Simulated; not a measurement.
System: MnMoN₂, space group P-3m1 (No. 164) (cell built by us, not taken from a database).

Starting cell:
```yaml
crystal:
  lattice:
    - [2.83609, 0.00000, 0.00000]
    - [-1.41805, 2.45613, 0.00000]
    - [0.00000, 0.00000, 5.31391]
  atoms:
    - { symbol: Mn, position: [0.00000, 0.00000, 0.50000] }
    - { symbol: Mo, position: [0.00000, 0.00000, 0.00000] }
    - { symbol: N, position: [0.33333, 0.66667, 0.26980] }
    - { symbol: N, position: [0.66667, 0.33333, 0.73020] }
```

How it was computed, with an electronic-structure code: elastic stress-strain coefficients at zero temperature from small strains of the given cell, Voigt order xx yy zz yz xz xy, Cartesian axes of the cell vectors; plane waves with PAW datasets, Γ-centred k mesh. Level: PBE, collinear spin. The state reached is ferromagnetic.

- wave cutoff: 420 eV
- k mesh: 18×18×10
- occupations: Gaussian
- smearing width: 0.2 eV
- ions: relaxed
- strain amplitude: 0.005

What does the calculation give for the Young's modulus as a surface whose radius and colour give its value in each direction?

Over all directions E runs from 418 to 544 GPa, a ratio of 1.30. E is 436 GPa along x, 436 GPa along y and 544 GPa along z, and 446 GPa along the body diagonal x + y + z. The Hill averages are K = 293 GPa and G = 193 GPa, Poisson's ratio 0.23; K/G = 1.52.

Stiffness matrix C (GPa), Voigt order:
```csv
,xx,yy,zz,yz,xz,xy
xx,513.8,163.8,166.4,-20.2,0.0,0.0
yy,163.8,513.8,166.4,20.2,0.0,0.0
zz,166.3,166.3,626.0,0.0,0.0,0.0
yz,-20.2,20.2,0.0,205.6,0.0,0.0
xz,0.0,0.0,0.0,0.0,205.6,-20.2
xy,0.0,0.0,0.0,0.0,-20.2,175.0
```

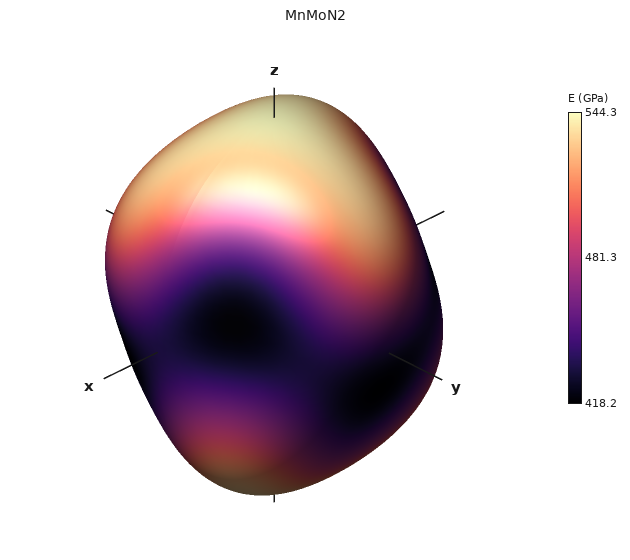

Caveats: another magnetic order may lie lower; metal sensitive to the k mesh.

The PBE elastic-constant run behind this (4 atoms in its input) needed 11 min of wall time on one thread of AMD EPYC 9R45 (Zen 5), with a peak memory of 1.5 GiB. Command: `dft run input.yaml --threads 1 --pin off --max-ram 2560MiB --backend cpu --events-out ev --progress --plain --runs-dir out`. The host was shared, and the program was a development build.
